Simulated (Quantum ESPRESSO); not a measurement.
# Angle-resolved view of the (001) face of hcp Mg (6-atom slab), part 2 of 3

How far below the vacuum do the levels of the (001) face of hcp Mg (6-atom slab) lie, and where along the normal do they sit?

What experiments report for this system:
- Work function, clean Mg(0001) work function: 3.84 eV (clean Mg surface, quoted literature value; literature value quoted for comparison; surface orientation of the measured sample not stated explicitly). Quoted in “O adsorption and incipient oxidation of the Mg(0001) surface”, 2003, arxiv:cond-mat/0307038.
- Relaxation, expansion of first interlayer distance relative to bulk spacing: 1.7 % (clean Mg(0001), quoted literature value; literature value quoted for comparison; temperature not stated). Quoted in “O adsorption and incipient oxidation of the Mg(0001) surface”, 2003, arxiv:cond-mat/0307038.

Quantum ESPRESSO 7.5; DFT, PBEsol, plane waves, ultrasoft GBRV pseudopotentials, scalar-relativistic.

So far: Starting point; Relaxing the atoms.

## 3. Self-consistent run

The self-consistent run comes first.

The input, scf.in:

```
&control
  calculation = 'scf'
  prefix = 'pes'
  outdir = './tmp'
  pseudo_dir = './pp'
  tprnfor = .true.
/
&system
  ibrav = 0
  nat = 6
  ntyp = 1
  ecutwfc = 40.0
  ecutrho = 200.0
  occupations = 'smearing'
  nbnd = 39
  smearing = 'fd'
  degauss = 0.00367
/
&electrons
  conv_thr = 3.6e-08
  mixing_beta = 0.3
  electron_maxstep = 120
  mixing_mode = 'local-TF'
/
ATOMIC_SPECIES
Mg 24.3050 mg_pbesol_v1.4.uspp.F.UPF
CELL_PARAMETERS angstrom
 3.208999910 0.000000000 0.000000000
 1.604499960 2.779074150 0.000000000
 0.000000000 0.000000000 27.028539840
ATOMIC_POSITIONS crystal
Mg 0.000000000 0.000000000 0.738634010
Mg 0.666666670 0.666666670 0.642248230
Mg 0.000000000 0.000000000 0.548202900
Mg 0.666666670 0.666666670 0.451797100
Mg 0.000000000 0.000000000 0.357751770
Mg 0.666666670 0.666666670 0.261365990
K_POINTS automatic
12 12 1 0 0 0
```

Started as:

```
OMP_NUM_THREADS=1 mpirun -n 4 pw.x -nk 4 -in scf.in > scf.out
```

The log of the run:

```text
[banner, memory and clock lines left out]
Program PWSCF v.7.5 starts

          URL

     Message from routine setup:
     using ibrav=0 with symmetry is DISCOURAGED, use correct ibrav instead

     G-vector sticks info

     bravais-lattice index     =            0
     lattice parameter (alat)  =       6.0641  a.u.
     unit-cell volume          =    1626.6309 (a.u.)^3
     number of atoms/cell      =            6
     number of atomic types    =            1
     number of electrons       =        60.00
     number of Kohn-Sham states=           39
     kinetic-energy cutoff     =      40.0000  Ry
     charge density cutoff     =     200.0000  Ry
     scf convergence threshold =      3.6E-08
     mixing beta               =       0.3000
     number of iterations used =            8  local-TF  mixing
     Exchange-correlation= SLA  PW   PSX  PSC
                           (   1   4  10   8   0   0   0)

     celldm(1)=   6.064131  celldm(2)=   0.000000  celldm(3)=   0.000000
     celldm(4)=   0.000000  celldm(5)=   0.000000  celldm(6)=   0.000000

     crystal axes: (cart. coord. in units of alat)
               a(1) = (   1.000000   0.000000   0.000000 )
               a(2) = (   0.500000   0.866025   0.000000 )
               a(3) = (   0.000000   0.000000   8.422730 )

     reciprocal axes: (cart. coord. in units 2 pi/alat)
               b(1) = (  1.000000 -0.577351  0.000000 )
               b(2) = (  0.000000  1.154701  0.000000 )
               b(3) = (  0.000000  0.000000  0.118726 )

     PseudoPot. # 1 for Mg read from file:
     ./pp/mg_pbesol_v1.4.uspp.F.UPF
     Pseudo is Ultrasoft, Zval = 10.0
     Generated by new atomic code, or converted to UPF format
     Using radial grid of  821 points,  7 beta functions with:
                l(1) =   0
                l(2) =   0
                l(3) =   0
                l(4) =   1
                l(5) =   1
                l(6) =   2
                l(7) =   2
     Q(r) pseudized with  8 coefficients,  rinner =    1.200   1.200   1.200
                                                       1.200   1.200

     atomic species   valence    mass     pseudopotential
     Mg               10.00    24.30500     Mg( 1.00)

     12 Sym. Ops., with inversion, found ( 6 have fractional translation)

   Cartesian axes

     site n.     atom                  positions (alat units)
         1        Mg     tau(   1) = (   0.0000000   0.0000000   6.2213148  )
         2        Mg     tau(   2) = (   1.0000000   0.5773500   5.4094834  )
         3        Mg     tau(   3) = (   0.0000000   0.0000000   4.6173650  )
         4        Mg     tau(   4) = (   1.0000000   0.5773500   3.8053650  )
         5        Mg     tau(   5) = (   0.0000000   0.0000000   3.0132466  )
         6        Mg     tau(   6) = (   1.0000000   0.5773500   2.2014152  )

     number of k points=    19  Fermi-Dirac smearing, width (Ry)=  0.0037
                       cart. coord. in units 2pi/alat
        k(    1) = (   0.0000000   0.0000000   0.0000000), wk =   0.0138889
        k(    2) = (   0.0000000   0.0962251   0.0000000), wk =   0.0833333
        k(    3) = (   0.0000000   0.1924502   0.0000000), wk =   0.0833333
        k(    4) = (   0.0000000   0.2886753   0.0000000), wk =   0.0833333
        k(    5) = (   0.0000000   0.3849004   0.0000000), wk =   0.0833333
        k(    6) = (   0.0000000   0.4811254   0.0000000), wk =   0.0833333
        k(    7) = (   0.0000000  -0.5773505   0.0000000), wk =   0.0416667
        k(    8) = (   0.0833333   0.1443376   0.0000000), wk =   0.0833333
        k(    9) = (   0.0833333   0.2405627   0.0000000), wk =   0.1666667
        k(   10) = (   0.0833333   0.3367878   0.0000000), wk =   0.1666667
        k(   11) = (   0.0833333   0.4330129   0.0000000), wk =   0.1666667
        k(   12) = (   0.0833333  -0.6254631   0.0000000), wk =   0.1666667
        k(   13) = (   0.1666667   0.2886753   0.0000000), wk =   0.0833333
        k(   14) = (   0.1666667   0.3849004   0.0000000), wk =   0.1666667
        k(   15) = (   0.1666667  -0.6735756   0.0000000), wk =   0.1666667
        k(   16) = (   0.1666667  -0.5773505   0.0000000), wk =   0.0833333
        k(   17) = (   0.2500000  -0.7216882   0.0000000), wk =   0.0833333
        k(   18) = (   0.2500000  -0.6254631   0.0000000), wk =   0.1666667
        k(   19) = (   0.3333333  -0.5773505   0.0000000), wk =   0.0277778

     Dense  grid:    77827 G-vectors     FFT dimensions: (  27,  27, 240)

     Smooth grid:    55537 G-vectors     FFT dimensions: (  27,  27, 216)

     Initial potential from superposition of free atoms

     starting charge      58.1986, renormalised to      60.0000

     negative rho (up, down):  5.050E-04 0.000E+00
     Starting wfcs are   30 randomized atomic wfcs +    9 random wfcs

     per-process dynamical memory:    74.7 Mb

     Self-consistent Calculation

     iteration #  1     ecut=    40.00 Ry     beta= 0.30
     Davidson diagonalization with overlap
     ethr =  1.00E-02,  avg # of iterations =  8.0

     negative rho (up, down):  7.757E-04 0.000E+00

     total energy              =    -750.95152125 Ry
     estimated scf accuracy    <       0.91367547 Ry

     iteration #  2     ecut=    40.00 Ry     beta= 0.30
     Davidson diagonalization with overlap
     ethr =  1.52E-03,  avg # of iterations =  1.0

     negative rho (up, down):  3.946E-03 0.000E+00

     total energy              =    -750.57713178 Ry
     estimated scf accuracy    <       0.54880279 Ry

     iteration #  3     ecut=    40.00 Ry     beta= 0.30
     Davidson diagonalization with overlap
     ethr =  9.15E-04,  avg # of iterations =  2.0

     negative rho (up, down):  7.779E-03 0.000E+00

     total energy              =    -750.64937702 Ry
     estimated scf accuracy    <       0.04022305 Ry

     iteration #  4     ecut=    40.00 Ry     beta= 0.30
     Davidson diagonalization with overlap
     ethr =  6.70E-05,  avg # of iterations =  3.8

     negative rho (up, down):  9.885E-03 0.000E+00

     total energy              =    -750.64936419 Ry
     estimated scf accuracy    <       0.00740950 Ry

     iteration #  5     ecut=    40.00 Ry     beta= 0.30
     Davidson diagonalization with overlap
     ethr =  1.23E-05,  avg # of iterations =  4.7

     negative rho (up, down):  9.260E-03 0.000E+00

     total energy              =    -750.64999051 Ry
     estimated scf accuracy    <       0.00095666 Ry

     iteration #  6     ecut=    40.00 Ry     beta= 0.30
     Davidson diagonalization with overlap
     ethr =  1.59E-06,  avg # of iterations =  4.5

     negative rho (up, down):  7.601E-03 0.000E+00

     total energy              =    -750.64991121 Ry
     estimated scf accuracy    <       0.00052098 Ry

     iteration #  7     ecut=    40.00 Ry     beta= 0.30
     Davidson diagonalization with overlap
     ethr =  8.68E-07,  avg # of iterations =  3.6

     negative rho (up, down):  3.021E-03 0.000E+00

     total energy              =    -750.64963442 Ry
     estimated scf accuracy    <       0.00033445 Ry

     iteration #  8     ecut=    40.00 Ry     beta= 0.30
     Davidson diagonalization with overlap
     ethr =  5.57E-07,  avg # of iterations =  5.1

     negative rho (up, down):  1.501E-03 0.000E+00

     total energy              =    -750.64969940 Ry
     estimated scf accuracy    <       0.00004459 Ry

     iteration #  9     ecut=    40.00 Ry     beta= 0.30
     Davidson diagonalization with overlap
     ethr =  7.43E-08,  avg # of iterations =  3.4

     negative rho (up, down):  1.765E-04 0.000E+00

     total energy              =    -750.64965410 Ry
     estimated scf accuracy    <       0.00003590 Ry

     iteration # 10     ecut=    40.00 Ry     beta= 0.30
     Davidson diagonalization with overlap
     ethr =  5.98E-08,  avg # of iterations =  4.6

     negative rho (up, down):  2.693E-05 0.000E+00

     total energy              =    -750.64966371 Ry
     estimated scf accuracy    <       0.00000058 Ry

     iteration # 11     ecut=    40.00 Ry     beta= 0.30
     Davidson diagonalization with overlap
     ethr =  9.60E-10,  avg # of iterations =  2.5

     negative rho (up, down):  2.396E-05 0.000E+00

     total energy              =    -750.64966362 Ry
     estimated scf accuracy    <       0.00000021 Ry

     iteration # 12     ecut=    40.00 Ry     beta= 0.30
     Davidson diagonalization with overlap
     ethr =  3.42E-10,  avg # of iterations =  2.0

     negative rho (up, down):  2.133E-05 0.000E+00

     End of self-consistent calculation

          k = 0.0000 0.0000 0.0000 (  6835 PWs)   bands (ev):

   -74.3951 -74.3951 -74.1496 -74.1481 -74.1334 -74.1334 -41.3770 -41.3770
   -41.3300 -41.3299 -41.3299 -41.3299 -41.1216 -41.1101 -41.0996 -41.0995
   -41.0972 -41.0972 -41.0953 -41.0913 -41.0805 -41.0805 -41.0805 -41.0805
    -5.2524  -4.8522  -4.1762  -3.3251  -2.1777  -0.8176   0.3713   2.0906
     3.5482   4.7277   5.0856   6.4757   6.5370   8.7160   8.7876

          k = 0.0000 0.0962 0.0000 (  6911 PWs)   bands (ev):

   -74.3950 -74.3950 -74.1494 -74.1480 -74.1333 -74.1333 -41.3768 -41.3768
   -41.3315 -41.3315 -41.3303 -41.3303 -41.1211 -41.1101 -41.1008 -41.1000
   -41.0994 -41.0975 -41.0946 -41.0915 -41.0820 -41.0820 -41.0809 -41.0809
    -5.1166  -4.7170  -4.0417  -3.1916  -2.0454  -0.6858   0.4969   2.2174
     3.6745   4.8555   5.2172   6.5991   6.6620   8.8218   8.8949

          k = 0.0000 0.1925 0.0000 (  6923 PWs)   bands (ev):

   -74.3947 -74.3947 -74.1490 -74.1478 -74.1330 -74.1330 -41.3763 -41.3763
   -41.3356 -41.3356 -41.3313 -41.3313 -41.1196 -41.1108 -41.1042 -41.1034
   -41.1012 -41.0985 -41.0941 -41.0923 -41.0860 -41.0857 -41.0819 -41.0819
    -4.7107  -4.3125  -3.6397  -2.7925  -1.6499  -0.2926   0.8736   2.5933
     4.0466   5.2324   5.6081   6.9469   7.0163   7.6985   8.0507

          k = 0.0000 0.2887 0.0000 (  6939 PWs)   bands (ev):

   -74.3942 -74.3942 -74.1485 -74.1474 -74.1325 -74.1325 -41.3756 -41.3756
   -41.3412 -41.3412 -41.3328 -41.3328 -41.1178 -41.1141 -41.1098 -41.1052
   -41.1028 -41.0998 -41.0942 -41.0940 -41.0912 -41.0900 -41.0833 -41.0833
    -4.0383  -3.6427  -2.9738  -2.1319  -0.9960   0.3542   1.5013   3.1874
     4.5816   5.3943   5.7374   5.7636   6.2640   6.4181   6.9901

          k = 0.0000 0.3849 0.0000 (  6962 PWs)   bands (ev):

[...]
3.4812   4.1244   4.3012   4.9198   5.6102   6.1000   6.8618

          k = 0.0000 0.4811 0.0000 (  6962 PWs)   bands (ev):

[...]
2.5604   3.0709   3.5072   4.1731   5.2263   5.5846   6.5536

          k = 0.0000-0.5774 0.0000 (  6976 PWs)   bands (ev):

[...]
2.4805   2.6055   3.7794   3.9802   4.7914   5.0416   6.5846

          k = 0.0833 0.1443 0.0000 (  6930 PWs)   bands (ev):

[...]
3.9242   5.1085   5.4789   6.8394   6.9060   8.8526   8.9509

          k = 0.0833 0.2406 0.0000 (  6927 PWs)   bands (ev):

[...]
4.4020   5.5912   5.9844   6.5941   6.9269   7.1496   7.3735

          k = 0.0833 0.3368 0.0000 (  6921 PWs)   bands (ev):

[...]
4.4644   4.5384   5.1910   5.3873   5.9611   6.4950   6.8048

          k = 0.0833 0.4330 0.0000 (  6950 PWs)   bands (ev):

[...]
3.0186   3.2711   4.0469   4.8067   5.1152   6.1443   6.2430

          k = 0.0833-0.6255 0.0000 (  6958 PWs)   bands (ev):

[...]
2.3202   3.2563   3.3963   4.2785   4.7041   5.7688   5.8805

          k = 0.1667 0.2887 0.0000 (  6914 PWs)   bands (ev):

[...]
4.8938   5.5358   5.8719   5.9294   6.1201   6.2370   6.4093

          k = 0.1667 0.3849 0.0000 (  6949 PWs)   bands (ev):

[...]
3.8434   4.4163   4.4630   5.1276   5.1710   5.3788   5.9933

          k = 0.1667-0.6736 0.0000 (  6975 PWs)   bands (ev):

[...]
2.8910   3.4144   3.8791   4.3519   4.4960   5.2312   5.5648

          k = 0.1667-0.5774 0.0000 (  6974 PWs)   bands (ev):

[...]
2.8573   2.9108   3.8775   4.1459   4.9016   5.0044   5.2819

          k = 0.2500-0.7217 0.0000 (  6982 PWs)   bands (ev):

[...]
3.4062   3.4217   3.7749   3.8542   3.9753   4.9131   5.1121

          k = 0.2500-0.6255 0.0000 (  7016 PWs)   bands (ev):

   -74.3932 -74.3932 -74.1470 -74.1467 -74.1315 -74.1315 -41.3739 -41.3739
   -41.3484 -41.3484 -41.3421 -41.3421 -41.1200 -41.1189 -41.1139 -41.1105
   -41.1086 -41.1067 -41.0977 -41.0970 -41.0947 -41.0942 -41.0920 -41.0919
    -0.3707   0.0058   0.6329   1.1240   1.3754   1.4716   2.2887   2.5281
     2.5695   2.9523   3.2143   3.9870   4.1745   4.3234   4.7127

          k = 0.3333-0.5774 0.0000 (  7026 PWs)   bands (ev):

   -74.3931 -74.3931 -74.1468 -74.1468 -74.1314 -74.1314 -41.3738 -41.3738
   -41.3458 -41.3458 -41.3457 -41.3457 -41.1177 -41.1177 -41.1169 -41.1125
   -41.1075 -41.1075 -41.0962 -41.0961 -41.0949 -41.0949 -41.0939 -41.0939
     1.0064   1.0193   1.0193   1.3530   1.3530   1.3691   1.9054   1.9054
     1.9864   2.7583   3.3813   3.3813   3.8246   4.3348   4.3348

     the Fermi energy is     1.4943 ev

!    total energy              =    -750.64966356 Ry
     estimated scf accuracy    <       0.00000001 Ry
     smearing contrib. (-TS)   =      -0.00219593 Ry
     internal energy E=F+TS    =    -750.64746764 Ry

     The total energy is F=E-TS. E is the sum of the following terms:
     one-electron contribution =   -2910.75005092 Ry
     hartree contribution      =    1432.69416571 Ry
     xc contribution           =     -99.43413710 Ry
     ewald contribution        =     826.84255467 Ry

     convergence has been achieved in  12 iterations

     Forces acting on atoms (cartesian axes, Ry/au):

     atom    1 type  1   force =     0.00000000    0.00000000   -0.00091489
     atom    2 type  1   force =     0.00000000    0.00000000    0.00073794
     atom    3 type  1   force =     0.00000000    0.00000000   -0.00321797
     atom    4 type  1   force =     0.00000000    0.00000000    0.00321797
     atom    5 type  1   force =     0.00000000    0.00000000   -0.00073794
     atom    6 type  1   force =     0.00000000    0.00000000    0.00091489

     Total force =     0.004845     Total SCF correction =     0.000170

     XML data file, charge density, pseudopotentials, collected wavefunctions

                                        0.00s GPU  (     305 calls)
```

It took 38 s on 4 MPI ranks of Arm Neoverse V2, shared host; 2.6 min of CPU time.

## 4. Planar potential and vacuum level

pp.x writes the bare plus Hartree potential and average.x takes its planar mean, whose flat part in the vacuum is the vacuum level.

The input, pp.in:

```
&inputpp
  prefix = 'pes'
  outdir = './tmp'
  filplot = 'v.dat'
  plot_num = 11
/
```

The input, average.in:

```
1
v.dat
1.0
400
3
3.779
```

Started as:

```
OMP_NUM_THREADS=1 pp.x -in pp.in > pp.out
OMP_NUM_THREADS=1 average.x < average.in > average.out
```

The log of the run:

```text
[banner, memory and clock lines left out]
Program POST-PROC v.7.5 starts

          URL

     ./tmp/pes.save/

     IMPORTANT: XC functional enforced from input :
     Exchange-correlation= PBESOL
                           (   1   4  10   8   0   0   0)
     Any further DFT definition will be discarded
     Please, verify this is what you really want

     G-vector sticks info

     negative rho (up, down):  2.133E-05 0.000E+00

     Calling punch_plot, plot_num =  11
     Writing data to file  v.dat
     Message from routine chdens:
     namelist plot not found or invalid, exiting
```

It took 1.6 s on 1 MPI rank.

Numbers from this step:

| Item | Value |
| --- | --- |
| work function, upper face | 3.768 eV |
| work function, lower face | 3.768 eV |

The planar mean, electrostatic potential oscillates, so the rows of the table below give means over windows of 2.57 Å about each position, cut where the curve ends. Its maxima inside the range that stand out by 2 % of the span (Å: eV): 8.4: 1.03, 10.9: 0.884, 13.5: 1.08, 16.1: 0.884, 18.6: 1.03. Its minima: 7.0: -10.9, 9.7: -10.9, 12.2: -10.9, 14.8: -10.9, 17.4: -10.9, 20.0: -10.9.

From the Fermi level. The planar mean, electrostatic potential by z; means over each step:

```tsv
z (Å)	planar mean, electrostatic potential (eV)
1.28	3.77
3.85	3.68
6.42	-3.09
8.99	-3.72
11.56	-3.86
14.13	-3.73
16.70	-3.84
19.27	-3.76
21.84	2.32
24.41	3.76
```

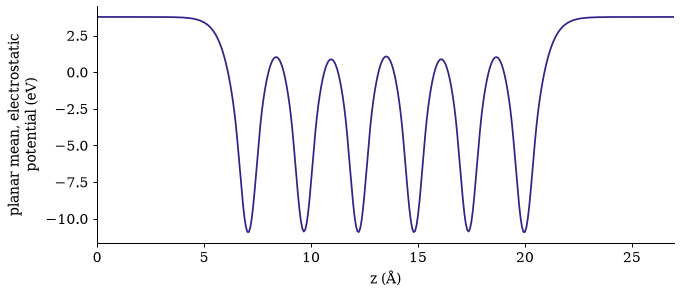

Planar mean, electrostatic potential against z.

(Part 2 of 3 ends here.)

[Logs are printed without paths, hosts, clocks, repeated set-up lines and the standing remarks that a program may print on its own settings, such as how far it seeks lower states.]

[Hosts, paths, dates, database ids (printed as entryN), source tags and the programs' standing remarks are cut or masked in the printed files.]

[Maps of the electrostatic potential energy from the unnamed code leave out the sawtooth potential of an applied field or a dipole correction, so their vacuum need not be flat; work functions include it.]
